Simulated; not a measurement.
# Bi2Te3 (Tellurobismuthite): G0W0 against the exchange fraction of its start

Wanted: the sensitivity of G0W0 for Bi2Te3 (Tellurobismuthite) to the exact-exchange fraction.

Main program and level: unnamed code; G0W0 on a series of starts, plane waves, PAW.

**The experiments to reproduce.**

- Gap 170 meV: fundamental gap, upper end of quoted experimental range; earlier experiments; bulk crystal (quoted in “Bulk Band Structure of Bi2Te3”, 2014, arxiv:1403.3050).

- Gap 175 ± 10 meV: direct gap in the mirror planes; Landau level spectroscopy, quoted from earlier work; film (quoted in “Electronic band structure of Sb2Te3”, 2023, arxiv:2312.07402).

- Gap 0.14 eV: indirect optical gap from Tauc plot; FTIR optical absorption; 300 K; ceramic (individual Bi2Te3) (“Metavalently bonded tellurides: the essence of improved thermoelectric performance in elemental Te”, 2024, pmc:11014947).

- Gap 130 meV: fundamental gap, lower end of quoted experimental range; earlier experiments; bulk crystal (quoted in “Bulk Band Structure of Bi2Te3”, 2014, arxiv:1403.3050).

- Gap 145 meV: indirect bulk gap, separation between bulk valence band and bulk conduction band from ARPES; ARPES (He I, 21.2 eV); 300 K; film (10 quintuple layer MBE film, air-exposed for 5 min so that the conduction band is occupied) on BaF2 (111) (“Intrinsic conduction through topological surface states of insulating Bi2Te3 epitaxial thin films”, 2014, arxiv:1410.1356).

This is a selection; 1 further report is not listed.

## (1) The structure

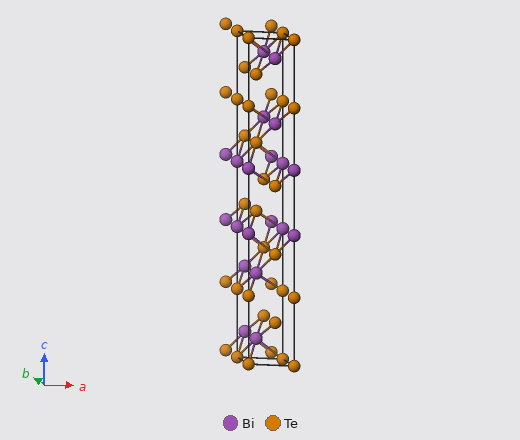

The cell as given, slightly off an axis (bismuth purple, tellurium orange). 1×2×1 cells are drawn. This picture shows the conventional cell, with its axes. Bonds to atoms that aren't drawn are left out. Some periodic images of atoms are drawn too.

As a file:

```cif
data_structure
_symmetry_space_group_name_H-M 'P 1'
_symmetry_Int_Tables_number 1
_cell_length_a 10.4763
_cell_length_b 10.4763
_cell_length_c 10.4763
_cell_angle_alpha 24.166
_cell_angle_beta 24.166
_cell_angle_gamma 24.166
_cell_volume 169.36
loop_
_atom_site_label
_atom_site_type_symbol
_atom_site_fract_x
_atom_site_fract_y
_atom_site_fract_z
_atom_site_occupancy
Bi1 Bi 0.40000 0.40000 0.40000 1
Bi2 Bi 0.60000 0.60000 0.60000 1
Te3 Te 0.00000 0.00000 0.00000 1
Te4 Te 0.20950 0.20950 0.20950 1
Te5 Te 0.79050 0.79050 0.79050 1
```

The cell and positions come from the Crystallography Open Database and are kept as given unless a step says otherwise. Spin-orbit coupling is left out unless a step names it.

## (2) Start PBE

G0W0 replaces the xc potential by the self-energy, built once from these orbitals. Only a window of levels is corrected, while the sums run over the empty bands that the input names. This step takes PAW set soft_1 files.

This step: G0W0 on PBE, plane waves, PAW; PAW set soft_1.

Input file input.yaml:

```yaml
crystal:
  lattice:
    - [2.193, 1.2661291403, 10.1656666667]
    - [-2.193, 1.2661291403, 10.1656666667]
    - [0.0, -2.5322582807, 10.1656666667]
  atoms:
    - { symbol: Bi, position: [0.4, 0.4, 0.4] }
    - { symbol: Bi, position: [0.6, 0.6, 0.6] }
    - { symbol: Te, position: [0.0, 0.0, 0.0] }
    - { symbol: Te, position: [0.2095, 0.2095, 0.2095] }
    - { symbol: Te, position: [0.7905, 0.7905, 0.7905] }
kpoints:
  mp_grid: { grid: [4, 4, 4] }
hamiltonian:
  xc: pbe
  pseudopotentials: { kind: paw, paw: { folder: soft_1 } }
scf:
  occupations: { method: fixed }
gw:
  n_empty_bands: 706
  ecut_chi: 150.0
  qp_bands: [v2, c2]
  qp_kpoints: band_edges
  screening: { model: contour_deformation }
```

Command:

```bash
dft run input.yaml --threads 3 --pin off --max-ram 92160MiB --backend cuda --events-out ev --progress --plain --runs-dir out --devices 1 --max-vram 13GiB
```

Numbers of over 12 decimals in the logs are rounded to 6 here.

The log of the run:

```text
GPUs: using 1 of 1 available (devices: 1).
Engine: dft, x86_64-unknown-linux-gnu
Pseudopotentials: kind: paw
Pseudopotential: Bi, paw, valence charge 15, recommended cutoff 420 eV (normal), soft_1/Bi.paw
Pseudopotential: Te, paw, valence charge 16, recommended cutoff 420 eV (normal), soft_1/Te.paw
Functional definition: PBE
  parameter kappa = 0.804
  parameter beta = 0.066725
  exchange = pbe_x(kappa = kappa, mu = beta*pi^2/3)
  correlation = pbe_c(beta = beta)
device memory: the entry about to start is reckoned to put 4.8 GiB on a device that reports 62.1 GiB free (of which the cap on the GPU budget leaves the run 13.0 GiB)
GPU FFT provider: cuFFT
GPU libraries: cuBLAS 13.8.2, cuFFT 12.4.0, cuSOLVER 12.3.4
Crystal: 5 atoms, lattice volume = 169.357 Å³
Basis set: ecut = 420 eV, 3345 PW (Γ)
Bands: 47, of which v1, the nominal top of the filled ones, is band 39 counted from 1 (38 counted from 0)
Symmetry: 12 space group operations
Space group: R-3m (ITA 166), of the structure as read, at distance tolerance 5.5e-5 Å
k-points: 13 of 64
Non-local potential: Bi, projectors of the file, l = 0: 2, l = 1: 2, l = 2: 2, l = 3: 1
Non-local potential: Te, projectors of the file, l = 0: 2, l = 1: 2, l = 2: 2, l = 3: 1
PAW form: soft (Blöchl's): semilocal exchange-correlation on the pseudo side does not see the compensation charge
PAW one-centre angular grid: Bi, 590 points (default); XC on 64 Gauss nodes
PAW one-centre angular grid: Te, 590 points (default); XC on 64 Gauss nodes
Initial density: superposition of atomic densities (chi_scale 0.1, normalization cell, long waves kept (reshape's long-wave potential 0.06 eV rms))
Initial wavefunctions: pseudopotential atomic-orbital guess
GPU buffer pool allocated for 373248 grid points (all kernels)
GPU transforms: local potential and band sums: pruned to the plane-wave sphere, on 72×72×72
Functional: x = pbe(κ = 0.804, μ = 0.219515), c = pbe(β = 0.066725)
SCF iter   1: F=—  HF=-45739.874483 eV  |F-HF|=—  |Δ(HF+E_count)|=         —  Δρ=1.54e-2  dr2=6.64e-1  ethr=3.10e-3  ⟨swp⟩=5.0  Hψ=2043  notcnv=0  defer=69
preconditioner: auto → Resta (q_TF=auto, 2.398 Å⁻¹)  ε∞=4.2  [insulator: Δε(μ)=0.339 eV  Ē_g=8.486 eV  n_scr=42 (ndim 8)  ℏωp=15.1 eV  f_vac=0.006  ε∞_Penn≈4.2]
SCF iter   2: F=—  HF=-45739.777419 eV  |F-HF|=—  |Δ(HF+E_count)|=   9.71e-2  Δρ=8.41e-3  dr2=1.54e-1  ethr=8.52e-4  ⟨swp⟩=2.5  Hψ=755  notcnv=0  defer=73
SCF iter   3: F=—  HF=-45739.766654 eV  |F-HF|=—  |Δ(HF+E_count)|=   1.08e-2  Δρ=1.92e-3  dr2=9.87e-3  ethr=1.97e-4  ⟨swp⟩=3.0  Hψ=768  notcnv=0  defer=75
SCF iter   4: F=—  HF=-45739.768876 eV  |F-HF|=—  |Δ(HF+E_count)|=   2.22e-3  Δρ=8.87e-4  dr2=9.97e-3  ethr=1.27e-5  ⟨swp⟩=3.0  Hψ=976  notcnv=0  defer=75
SCF iter   5: F=—  HF=-45739.768169 eV  |F-HF|=—  |Δ(HF+E_count)|=   7.07e-4  Δρ=2.18e-4  dr2=1.45e-4  ethr=1.27e-5  ⟨swp⟩=3.0  Hψ=683  notcnv=0  defer=75
SCF iter   6: F=—  HF=-45739.768268 eV  |F-HF|=—  |Δ(HF+E_count)|=   9.95e-5  Δρ=8.25e-5  dr2=1.84e-5  ethr=1.86e-7  ⟨swp⟩=2.0  Hψ=720  notcnv=0  defer=75
SCF iter   7: F=—  HF=-45739.768293 eV  |F-HF|=—  |Δ(HF+E_count)|=   2.47e-5  Δρ=2.06e-5  dr2=9.90e-7  ethr=2.35e-8  ⟨swp⟩=2.0  Hψ=793  notcnv=0  defer=55
SCF iter   8: F=-45739.768295 eV  HF=-45739.768295 eV  |F-HF|=7.74e-8  |Δ(HF+E_count)|=   1.69e-6  Δρ=5.78e-6  dr2=7.98e-8  ethr=1.28e-10  ⟨swp⟩=12.1  Hψ=3287  notcnv=0
SCF 1 converged in 8 iterations: F = -45739.768295 eV  dr2 = 7.98e-8
[...]
device memory: the entry about to start is reckoned to put 5.8 GiB (of the 5.9 GiB reckoned in all, the device holds 0.1 GiB already) on a device that reports 60.5 GiB free (of which the cap on the GPU budget leaves the run 13.0 GiB)
NSCF: frozen V_eff on 13 k-points
[...]
device memory: the entry about to start is reckoned to put 6.5 GiB on a device that reports 58.8 GiB free (of which the cap on the GPU budget leaves the run 13.0 GiB)
[...]
NSCF: frozen V_eff on 1 k-points
device memory: the entry about to start is reckoned to put 1.4 GiB on a device that reports 55.3 GiB free (of which the cap on the GPU budget leaves the run 13.0 GiB)
NSCF: frozen V_eff on 1 k-points
SCF converged after 8 iterations
Free energy (F): -45739.768295 eV
Harris-Foulkes:  -45739.768295 eV  (|F-HF|=7.74e-8)
Internal energy: -45739.768295 eV  (E = F + TS)
E sigma→0 (E₀):  -45739.768295 eV
Fermi energy:    9.316916 eV
--- Per-component energies (eV) ---
  E_band       = -990.747338
  E_kinetic    = 1020.882691
  E_local      = -7563.862564  (includes V_loc(G=0)·N_el)
  E_nonlocal   = 1014.231012
  E_hartree    = 3438.810607
  E_xc         = -671.627250
  E_vxc        = -568.814340  (∫ρ·V_xc dr)
  E_paw        = -35336.179786  (= ΣΔE_a)
  E_vpaw       = -1770.800430  (= ΣTr[D̂ρ^β])
  E_aug_tail   = 0.000666  (compensation charges beyond the density's cutoff)
  E_ewald      = -7642.023672
  E_smearing   = -0.000000  (= −TS)
  E_closure    = -0.000000  (closes the sum)
  Σ components = -45739.768295   (vs F -45739.768295, Δ=0.00e0)
--- Band table (eV; the first three rows and the last of 13) ---
  k-point 0: bands = [... 35 lower, 7.6126, 8.4550, 8.4550, 9.3169, 9.6167, 9.9727, 9.9727, 11.2924, ... 4 higher]
  k-point 1: bands = [... 35 lower, 7.2963, 8.3398, 8.4425, 8.7022, 10.3398, 10.7489, 10.7844, 11.8358, ... 4 higher]
  k-point 2: bands = [... 35 lower, 6.4119, 6.9060, 8.4054, 8.8091, 9.8993, 10.3783, 12.0689, 12.1063, ... 4 higher]
  k-point 12: bands = [... 35 lower, 7.9080, 8.1646, 8.1646, 8.8790, 10.1642, 10.4551, 10.4551, 10.9663, ... 4 higher]
--- G₀W₀: contour deformation, 8 samples at zero and on the imaginary axis and 1 off it, 64 q-points, 706 empty bands' worth ---
  eigenvalues of the whole cell's RPA ε∞ on this k-mesh (on a slab, of 1 + 4πα/V) = 47.1941, 47.1941, 53.8237; static W/v taken at q = 0 is 0.022348
  bands read: the sum over 745 bands ends inside a degenerate multiplet in 3 slots, whose members it reads at an even weight; the widest, k=0: bands 745 to 746 (counted from 1) at 1/2 each
  gw.qp_kpoints: band_edges: 8 of 13 stored k-points solved, in 1 pass; an edge of the gap read off the rows below is read off those points alone
    valence top: of the k-points left out ik 1 came nearest to being solved in a further pass, in band 39 (counted from 1, as in the quasiparticle table): it holds the edge there only if its correction is more favourable than any solved in that band by at least 0.582 eV; those differ by 0.106 eV
    conduction bottom: of the k-points left out ik 1 came nearest to being solved in a further pass, in band 40 (counted from 1, as in the quasiparticle table): it holds the edge there only if its correction is more favourable than any solved in that band by at least 0.693 eV; those differ by 0.061 eV
    ik  band        ε_KS         Σx   Σc(E_QP)       V_xc       Z   E_QP_lin       E_QP  E_QP is
     0    38      8.4550   -15.3287     1.0069   -13.8791  0.7387     8.0014     8.0122  root
     0    39      9.3169   -14.6089    -0.0838   -14.3351  0.7524     8.9517     8.9593  root
     0    40      9.6167   -10.0407    -2.9558   -12.8400  0.7702     9.4603     9.4602  root
     0    41      9.9727   -10.0287    -3.0182   -12.8814  0.7589     9.8075     9.8072  root
     2    38      8.4054   -15.2978     1.0021   -13.8482  0.7385     7.9483     7.9580  root
     2    39      8.8091   -14.7722     0.3380   -14.0387  0.7493     8.4055     8.4135  root
     2    40      9.8993    -9.8149    -3.0660   -12.7275  0.7686     9.7461     9.7459  root
     2    41     10.3783    -9.9731    -3.0988   -12.9154  0.7569    10.2223    10.2219  root
     5    38      7.5400   -14.3979     1.1462   -12.8404  0.7309     7.1191     7.1287  root
     5    39      8.8411   -15.2373     0.5335   -14.2979  0.7479     8.4269     8.4352  root
     5    40     10.4699   -10.2078    -3.2428   -13.3253  0.7586    10.3447    10.3445  root
     5    41     11.6112   -10.7155    -3.6714   -14.2608  0.7368    11.4858    11.4851  root
     6    38      7.7717   -15.1170     1.4492   -13.2276  0.7156     7.3280     7.3316  root
     6    39      8.3608   -14.8934     0.7305   -13.7321  0.7427     7.9207     7.9299  root
[...]
11    41     10.4973    -9.8877    -3.1435   -12.8780  0.7605    10.3444    10.3441  root
    12    38      8.1646   -15.2925     1.2324   -13.6259  0.7279     7.7206     7.7304  root
    12    39      8.8790   -14.5539     0.2009   -14.0207  0.7482     8.5373     8.5466  root
    12    40     10.1642   -10.2117    -3.1941   -13.2288  0.7496     9.9877     9.9871  root
    12    41     10.4551   -10.2371    -3.2544   -13.3324  0.7444    10.2962    10.2960  root
```

Wall time 79 s (1 × NVIDIA H100 80GB HBM3 (shared by 6 runs) with 3 threads of AMD EPYC 7R13 (Zen 3), shared host); peak memory 2.8 GiB; 2.2 min of CPU time.

Numbers from this step:

```
bands summed                                 : 745
RPA ε∞ on this mesh (eigenvalues)            : 47.19, 47.19, 53.82
plane waves in the screening matrix          : 729
q-points in the mesh                         : 64
G0W0 gap on the mesh                         : 0.5008 eV
k of the valence top                         : 0, 0, 0
k of the conduction bottom                   : 0, 0, 0
starting gap on the mesh                     : 0.2997 eV
Z at the valence top                         : 0.7524
Z at the conduction bottom                   : 0.7702
least direct G0W0 gap on the computed points : 0.5008 eV
```

The gap on the mesh goes from 0.30 eV to 0.50 eV, a correction of +0.20 eV. Between the two edge states, bare exchange in place of the xc potential would open the gap by 3.07 eV, and correlation takes back 2.87 eV.

## (3) Start PBE with 10 % screened exact exchange

The share of exact exchange in the start is moved, to follow start and result together. These starts are built on PBE, whatever the semilocal base run was.

This step: G0W0 on PBE, screened, (fraction 0.1, omega 0.2078 1/A), plane waves, PAW; PAW set soft_1.

Edit input.yaml of step 2 so:

```diff
@@ -14,3 +14,6 @@
 hamiltonian:
-  xc: pbe
+  xc:
+    exchange: pbe
+    correlation: pbe
+    exx: { coeff: 0.1, omega: 0.2078 }
   pseudopotentials: { kind: paw, paw: { folder: soft_1 } }
```

The log of the run:

```text
GPUs: using 1 of 1 available (devices: 1).
[...]
davidson cushion auto → on  (no smearing: the cushion is to keep the highest requested band from converging to the state above it; pin scf.eigensolver.cushion to override)
[...]
GPU FFT provider: cuFFT
GPU libraries: cuBLAS 13.8.2, cuFFT 12.4.0, cuSOLVER 12.3.4
Crystal: 5 atoms, lattice volume = 169.357 Å³
Basis set: ecut = 420 eV, 3345 PW (Γ)
Bands: 47, of which v1, the nominal top of the filled ones, is band 39 counted from 1 (38 counted from 0)
Symmetry: 12 space group operations
[...]
k-points: 13 of 64
[...]
GPU buffer pool allocated for 373248 grid points (all kernels)
[...]
iter 1 solved again at ethr=8.53e-4 eV; its pass at ethr=1.00e-1 eV (dr2=6.65e-1 eV) is discarded
[...]
SCF iter   9: F=-45739.768741 eV  HF=-45739.768749 eV  |F-HF|=7.48e-6  |Δ(HF+E_count)|=   3.07e-6  Δρ=7.96e-5  dr2=7.18e-6  ethr=2.16e-8  ⟨swp⟩=4.0  Hψ=1898  notcnv=0
[...]
0    38      8.2895   -15.3364     0.9911   -14.0120  0.7471     7.9552     7.9562  root
     0    39      9.2249   -14.6802    -0.0220   -14.4068  0.7605     8.9293     8.9296  root
     0    40      9.6499    -9.8862    -3.0382   -12.7583  0.7771     9.4840     9.4837  root
     0    41      9.9816    -9.9355    -3.0315   -12.8056  0.7667     9.8205     9.8202  root
     2    38      8.2368   -15.3041     0.9839   -13.9855  0.7476     7.9012     7.9021  root
     2    39      8.6868   -14.7958     0.3431   -14.1400  0.7576     8.3736     8.3741  root
     2    40      9.9314    -9.7101    -3.0946   -12.6411  0.7755     9.7681     9.7678  root
     2    41     10.4037    -9.8830    -3.1032   -12.8250  0.7660    10.2427    10.2424  root
[...]
12    38      7.9918   -15.2984     1.2007   -13.7782  0.7384     7.6708     7.6723  root
    12    39      8.7912   -14.6548     0.2276   -14.1489  0.7566     8.5121     8.5129  root
    12    40     10.1893   -10.0379    -3.2340   -13.0952  0.7585    10.0134    10.0126  root
    12    41     10.4791   -10.1397    -3.2539   -13.2295  0.7514    10.3162    10.3151  root
[key lines of the parts left out:]
Free energy (F): -45747.887427 eV
Fermi energy:    9.224945 eV
```

Wall time 3 min (1 × NVIDIA H100 80GB HBM3 (shared by 6 runs) with 3 threads); peak memory 3.5 GiB.

Numbers from this step:

```
bands summed                                 : 745
RPA ε∞ on this mesh (eigenvalues)            : 36.91, 38.78, 38.78
plane waves in the screening matrix          : 729
q-points in the mesh                         : 64
G0W0 gap on the mesh                         : 0.5541 eV
k of the valence top                         : 0, 0, 0
k of the conduction bottom                   : 0, 0, 0
starting gap on the mesh                     : 0.4249 eV
Z at the valence top                         : 0.7605
Z at the conduction bottom                   : 0.7771
least direct G0W0 gap on the computed points : 0.5541 eV
```

Against the run with 4×4×4 mesh, 706 empty bands, screening to 150 eV, PAW set soft_1 files on PBE, the gap moves by +0.05 eV, while the start moved by +0.13 eV.

## (4) Start PBE with 20 % screened exact exchange

This step: G0W0 on PBE, screened, (fraction 0.2, omega 0.2078 1/A), plane waves, PAW; PAW set soft_1.

Edit input.yaml of step 3 so:

```diff
@@ -17,3 +17,3 @@
     correlation: pbe
-    exx: { coeff: 0.1, omega: 0.2078 }
+    exx: { coeff: 0.2, omega: 0.2078 }
   pseudopotentials: { kind: paw, paw: { folder: soft_1 } }
```

The log of the run:

```text
GPUs: using 1 of 1 available (devices: 1).
[...]
GPU FFT provider: cuFFT
GPU libraries: cuBLAS 13.8.2, cuFFT 12.4.0, cuSOLVER 12.3.4
Crystal: 5 atoms, lattice volume = 169.357 Å³
Basis set: ecut = 420 eV, 3345 PW (Γ)
Bands: 47, of which v1, the nominal top of the filled ones, is band 39 counted from 1 (38 counted from 0)
Symmetry: 12 space group operations
[...]
k-points: 13 of 64
[...]
2    40      9.9709    -9.6051    -3.1195   -12.5464  0.7826     9.7931     9.7927  root
     2    41     10.4338    -9.7932    -3.1054   -12.7303  0.7733    10.2659    10.2655  root
[...]
12    38      7.8147   -15.3051     1.1777   -13.9373  0.7484     7.6236     7.6246  root
    12    39      8.6990   -14.7540     0.2624   -14.2832  0.7653     8.4897     8.4906  root
    12    40     10.2218    -9.8656    -3.2706   -12.9526  0.7688    10.0390    10.0383  root
    12    41     10.5077   -10.0422    -3.2516   -13.1222  0.7635    10.3367    10.3360  root
[key lines of the parts left out:]
Free energy (F): -45756.048596 eV
Fermi energy:    9.126695 eV
```

Run time: 3.8 min. Hardware: 1 × NVIDIA H100 80GB HBM3 (shared by 6 runs) with 3 threads; peak memory 3.5 GiB; 5.1 min of CPU time.

This step gave:

* bands summed: 745
* RPA ε∞ on this mesh (eigenvalues): 28.54, 32.39, 32.39
* plane waves in the screening matrix: 729
* G0W0 gap on the mesh: 0.6048 eV
* k of the valence top: 0, 0, 0
* k of the conduction bottom: 0, 0, 0
* starting gap on the mesh: 0.5667 eV
* least direct G0W0 gap on the computed points: 0.6048 eV

Against the run with 4×4×4 mesh, 706 empty bands, screening to 150 eV, PAW set soft_1 files on PBE with 10 % screened exact exchange, the gap moves by +0.05 eV, while the start moved by +0.14 eV.

## (5) Start PBE with 30 % screened exact exchange

This step: G0W0 on PBE, screened, (fraction 0.3, omega 0.2078 1/A), plane waves, PAW; PAW set soft_1.

Edit input.yaml of step 4 so:

```diff
@@ -17,3 +17,3 @@
     correlation: pbe
-    exx: { coeff: 0.2, omega: 0.2078 }
+    exx: { coeff: 0.3, omega: 0.2078 }
   pseudopotentials: { kind: paw, paw: { folder: soft_1 } }
```

The log of the run:

```text
GPUs: using 1 of 1 available (devices: 1).
[...]
GPU FFT provider: cuFFT
GPU libraries: cuBLAS 13.8.2, cuFFT 12.4.0, cuSOLVER 12.3.4
Crystal: 5 atoms, lattice volume = 169.357 Å³
Basis set: ecut = 420 eV, 3345 PW (Γ)
Bands: 47, of which v1, the nominal top of the filled ones, is band 39 counted from 1 (38 counted from 0)
Symmetry: 12 space group operations
[...]
k-points: 13 of 64
[...]
2    40     10.0178    -9.5001    -3.1406   -12.4436  0.7897     9.8212     9.8208  root
     2    41     10.4688    -9.7035    -3.1057   -12.6316  0.7811    10.2917    10.2912  root
[...]
12    38      7.6328   -15.3128     1.1550   -14.1034  0.7573     7.5783     7.5784  root
    12    39      8.6018   -14.8491     0.2947   -14.4230  0.7733     8.4702     8.4704  root
    12    40     10.2620    -9.6970    -3.3026   -12.8018  0.7784    10.0649    10.0643  root
    12    41     10.5409    -9.9447    -3.2476   -13.0103  0.7728    10.3596    10.3590  root
[key lines of the parts left out:]
Free energy (F): -45764.251629 eV
Fermi energy:    9.022336 eV
```

Run time: 3 min. Hardware: 1 × NVIDIA H100 80GB HBM3 (shared by 6 runs) with 3 threads; peak memory 3.4 GiB; 3.9 min of CPU time.

Numbers from this step:

* bands summed: 745
* RPA ε∞ on this mesh (eigenvalues): 23.38, 27.43, 27.43
* plane waves in the screening matrix: 729
* G0W0 gap on the mesh: 0.6608 eV
* k of the valence top: 0, 0, 0
* k of the conduction bottom: 0, 0, 0
* starting gap on the mesh: 0.7245 eV
* least direct G0W0 gap on the computed points: 0.6608 eV

Against the run with 4×4×4 mesh, 706 empty bands, screening to 150 eV, PAW set soft_1 files on PBE with 20 % screened exact exchange, the gap moves by +0.06 eV, while the start moved by +0.16 eV.

(Continued in part 2 of 2.)

[Paths, hosts, dates, memory and timing lines, banners, echoed tables and standing remarks are left out of the program output.]

[Logs are printed without paths, hosts, clocks, repeated set-up lines and the standing remarks that a program may print on its own settings, such as how far it seeks lower states.]

[Runs of the session that timed out or met a known fault of the program may be left out.]

[Cells called generated may have been cut or substituted from an entry of the Crystallography Open Database or the Materials Project.]

[Hosts, paths, dates, database ids (printed as entryN), source tags and the programs' standing remarks are cut or masked in the printed files.]
